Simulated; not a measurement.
# MnS (Pm-3m): the cell at rest, part 2 of 2

Aim: bring MnS (Pm-3m) to small forces and stress, as phonons need.

DFT PBEsol, scalar-relativistic, plane waves, PAW; PAW set soft_1.

So far. Step 5 (The orders compared): The start carried on is the antiferromagnetic, q = (0.5, 0.5, 0.5) one. Step 6 (A coarse first look): The coarse mesh shows no gap and a pressure of -5.4 GPa.

### Step 8. Relaxation

The relaxation is repeated from its end on the same settings, as a check that it has come to rest.

File input.yaml:

```yaml
crystal:
  lattice:
    - [2.9822764377, 2.9822764377, 0.0]
    - [2.9822764377, 0.0, 2.9822764377]
    - [2.9822764377, 0.0, -2.9822764377]
  atoms:
    - { symbol: Mn, position: [0.5, 0.25, 0.75], spin: 3.59 }
    - { symbol: Mn, position: [0.5, 0.75, 0.25], spin: -3.59 }
    - { symbol: S, position: [0.0, 0.0, 0.0] }
    - { symbol: S, position: [0.0, 0.5, 0.5] }
kpoints:
  mp_grid: { grid: [14, 14, 14] }
hamiltonian:
  xc: pbesol
  pseudopotentials: { kind: paw, paw: { folder: soft_1 }, xc_functional: pbe }
scf:
  occupations: { method: gaussian, width: 0.1 }
output:
  forces: true
  stress: true
  eigenvalues: true
  populations: true
  write_density: true
  write_potential: true
  elf: true
  volumetric_format: npy
magnetization:
  spin_polarized: true
relax:
  adjacent_minimum: "off"
  f_tol: 0.005
  max_steps: 80
  cell: { stress_tol: 0.05 }
```

Started as:

```console
> dft run input.yaml --threads 4 --pin off --max-ram 10240MiB --backend cpu --events-out ev --progress --plain --runs-dir out
```

Numbers of over 12 decimals in the logs are rounded to 6 here.

What it wrote:

```text
[...]
Crystal: 4 atoms, lattice volume = 53.049 Å³
Basis set: ecut = 420 eV, 1037 PW (Γ), exchange–correlation on 60×60×60 points (8 copies of the dense FFT grid, shifted against one another)
Bands: 30, of which v1, the nominal top of the filled ones, is band 21 counted from 1 (20 counted from 0)
Symmetry: 48 space group operations
[...]
- { symbol: Mn, position: [0.5, 0.75, 0.25] }
    - { symbol: S, position: [0.0, 0.0, 0.0] }
    - { symbol: S, position: [0.0, 0.5, 0.5] }
--- Löwdin populations: 4 sites ---
  site symbol       q [e]    m [muB]
     0     Mn     14.2961     3.4566
     1     Mn     14.2961    -3.4566
     2      S      6.4784     0.0000
     3      S      6.4784     0.0000
  spilling = 0.010738 (of n_electrons = 42.000000)
[key lines of the parts left out:]
SCF converged after 5 iterations
Magnetization: 0.0000 μB (21.0000 up, 21.0000 down)
Free energy (F): -9507.899033 eV
Fermi energy:    14.786495 eV
P = ⅓ Tr σ = 0.0083 GPa (0.083 kbar)
```

The job ended after 8.8 s (4 threads of Arm Neoverse V1, shared host; peak memory 0.54 GiB; 33 s of CPU time).

Little changed from the start: no atom moved by 0.005 Å and no cell edge by 0.1 %.

This step gave:

- site moments: 3.262, -3.262, -4.87e-17, 4.87e-17 μB
- pressure: 0.008343 GPa

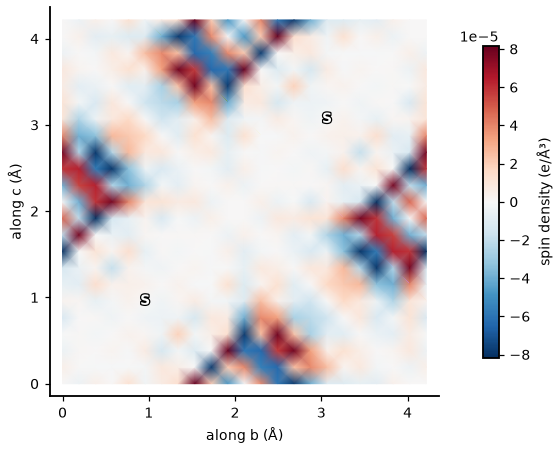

Spin density in the bc plane at fractional x = 0.000, with atoms of S within 0.2 Å of it. The map starts off the cell's origin, so that atoms lie inside it.

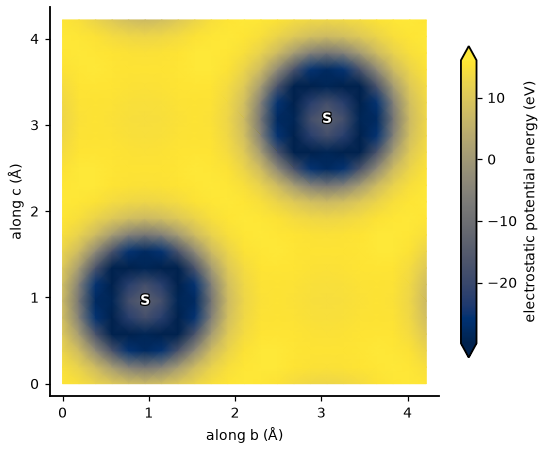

Electrostatic potential energy in the bc plane at fractional x = 0.000, with atoms of S within 0.2 Å of it. With pseudopotentials it is smooth inside the atoms' cores, unlike the true potential. The map starts off the cell's origin, so that atoms lie inside it.

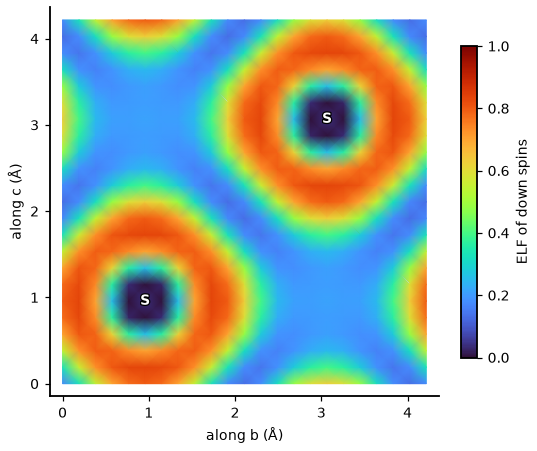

ELF of down spins in the bc plane at fractional x = 0.000, with atoms of S within 0.2 Å of it. It is the smooth field of the valence electrons, not physical close to the nuclei. The map starts off the cell's origin, so that atoms lie inside it.

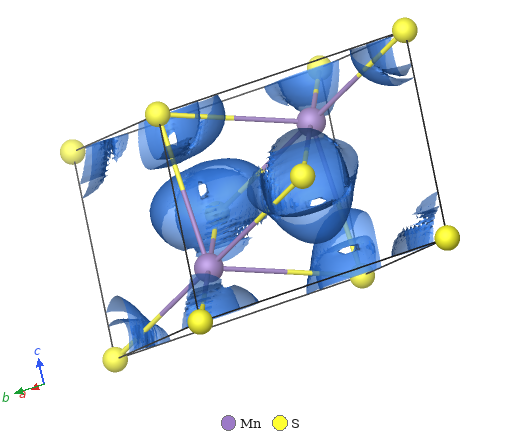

Surface of ELF of down spins = 0.8. Bonds to atoms that aren't drawn are left out.

In this step the volume went from 13.26 to 13.26 Å³/atom.

### Step 9. Tight relaxation

Phonons need a cell at rest on their own settings, so the relaxation is repeated with tight tolerances on forces and stress, using the mesh and the filling of the phonon run that follows.

input.yaml, the sections that differ from step 8:

```yaml
kpoints:
  mp_grid: { grid: [16, 16, 16] }
scf:
  occupations: { method: gaussian, width: 0.15 }
output:
  forces: true
  stress: true
  eigenvalues: true
  populations: true
relax:
  adjacent_minimum: "off"
  f_tol: 0.001
  max_steps: 60
  cell: { stress_tol: 0.01 }
# crystal, hamiltonian, magnetization: as in step 8
```

What it wrote:

```text
[...]
Crystal: 4 atoms, lattice volume = 53.049 Å³
Basis set: ecut = 420 eV, 1037 PW (Γ), exchange–correlation on 60×60×60 points (8 copies of the dense FFT grid, shifted against one another)
Bands: 30, of which v1, the nominal top of the filled ones, is band 21 counted from 1 (20 counted from 0)
Symmetry: 48 space group operations
[...]
- { symbol: Mn, position: [0.500000, 0.75, 0.25] }
    - { symbol: S, position: [0, 0, 0] }
    - { symbol: S, position: [0, 0.5, 0.5] }
--- Löwdin populations: 4 sites ---
  site symbol       q [e]    m [muB]
     0     Mn     14.3083     3.4013
     1     Mn     14.3083    -3.4013
     2      S      6.4625     0.0000
     3      S      6.4625     0.0000
  spilling = 0.010916 (of n_electrons = 42.000000)
[key lines of the parts left out:]
SCF converged after 9 iterations
Magnetization: 0.0000 μB (21.0000 up, 21.0000 down)
Free energy (F): -9507.907671 eV
Fermi energy:    14.893753 eV
P = ⅓ Tr σ = -0.0077 GPa (-0.077 kbar)
```

Wall time 22 s (4 threads); peak memory 0.61 GiB.

Step by step:

```tsv
step	energy less that of the first step (eV)	largest force component (eV/Å)	pressure (GPa)	volume (Å³)
1	0.0000	0.0000	-0.22	53.05
2	-0.0002	0.0000	-0.18	52.98
3	-0.0006	0.0000	-0.01	52.67
4*	-0.0003	0.0000	-0.01	52.67
```

Relaxation steps marked * repeat the geometry before them on a plane-wave basis chosen anew for their cell, so energy and pressure can jump there.

Forces are held to the 48 operations that the run works with; a distortion that breaks them can't arise in this run.

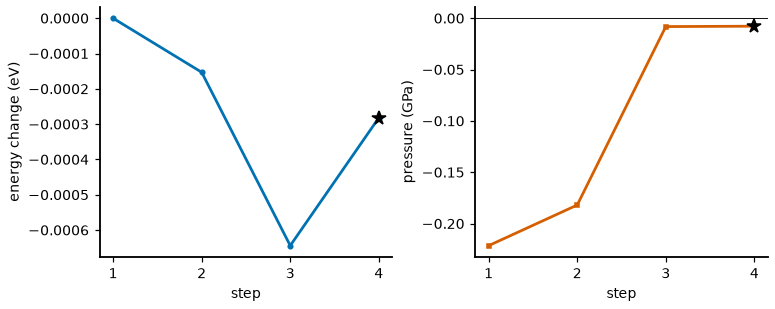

Energy and pressure along the relaxation. Stars mark steps on a basis chosen anew.

```tsv
cell as run	before	after	change
a (Å)	4.218	4.207	-0.2 %
b (Å)	4.218	4.207	-0.2 %
c (Å)	4.218	4.207	-0.2 %
volume (Å³/atom)	13.26	13.17	-0.7 %
```

Final coordinates:

```cif
data_structure
_symmetry_space_group_name_H-M 'P 1'
_symmetry_Int_Tables_number 1
_cell_length_a 4.2075
_cell_length_b 4.2075
_cell_length_c 4.2075
_cell_angle_alpha 90.000
_cell_angle_beta 60.000
_cell_angle_gamma 60.000
_cell_volume 52.67
loop_
_atom_site_label
_atom_site_type_symbol
_atom_site_fract_x
_atom_site_fract_y
_atom_site_fract_z
_atom_site_occupancy
Mn1 Mn 0.50000 0.25000 0.75000 1
Mn2 Mn 0.50000 0.75000 0.25000 1
S3 S 0.00000 0.00000 0.00000 1
S4 S 0.00000 0.50000 0.50000 1
```

Numbers from this step:

```
absolute magnetization : 6.865 μB
site moments           : 3.208, -3.208, -1.08e-16, 1.08e-16 μB
pressure               : -0.007748 GPa
volume per atom        : 13.17 Å³
```

The forces vanish by symmetry and the pressure is -0.008 GPa, within the tolerances set. The cell now holds 13.17 Å³/atom.

### Step 10. What came out

- space group after relaxation (within 0.01 Å): Pm-3m
- lattice constant a: 2.975 Å
- lattice constant b: 2.975 Å
- lattice constant c: 2.975 Å
- volume per atom: 13.2 Å³

What this shows: The forces vanish by symmetry and the pressure is -0.008 GPa, within the tolerances set. The cell now holds 13.17 Å³/atom. The relaxation keeps the symmetry of its start, so it says nothing on stability against lower symmetry. The magnetic order is imposed (antiferromagnetic, q = (0.5, 0.5, 0.5), in the reciprocal basis of the primitive cell) and the runs use its cell of 4 atoms, a multiple of the chemical cell, so that Γ here also holds zone-boundary modes of the chemical cell; it can lower the symmetry of the database entry. The magnetic state is the one that the run reached from its starting moments; a lower one was not ruled out. The PAW files were made for PBE and serve the other functionals too.

[Logs are printed without paths, hosts, clocks, repeated set-up lines and the standing remarks that a program may print on its own settings, such as how far it seeks lower states.]

[Hosts, paths, dates, database ids (printed as entryN), source tags and the programs' standing remarks are cut or masked in the printed files.]
